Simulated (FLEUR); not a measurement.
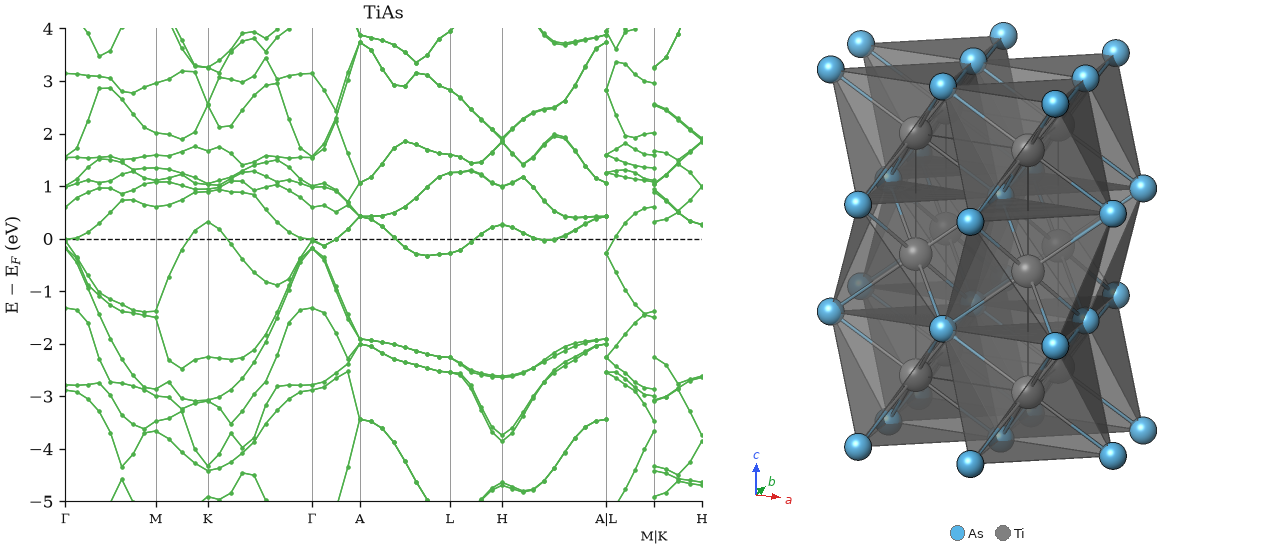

Band structure, beside the structure. Energies are counted from the Fermi level.

Calculation on NiAs-type TiAs, space group P6_3/mmc, 4 atoms in the cell; a = 3.680 Å, c = 6.024 Å (hexagonal axes).

Level of theory: PBEsol, all-electron, spin-orbit coupling, no magnetisation, 6×6×4 k mesh, Fermi-Dirac smearing of 0.05 eV; code FLEUR MaX-R8.1 (later development tree).

> Does this material conduct, going by its bands?

A metal: 4 spinor bands cross the Fermi level along this path (the two partners of a degenerate pair count as two).

Spin-orbit coupling is added in second variation on a limited number of bands. The k mesh is thin for a metal, so its Fermi level is uncertain. The cell is a database's computed one. Bands are joined in order of energy, so crossings between the computed points show as kinks or gaps.

Time and hardware: the PBEsol band structure with spin-orbit coupling behind this (4 atoms in its input) took 9.3 min (wall time) on one thread of Arm Neoverse V2. The host was shared with other jobs, which can slow a run.
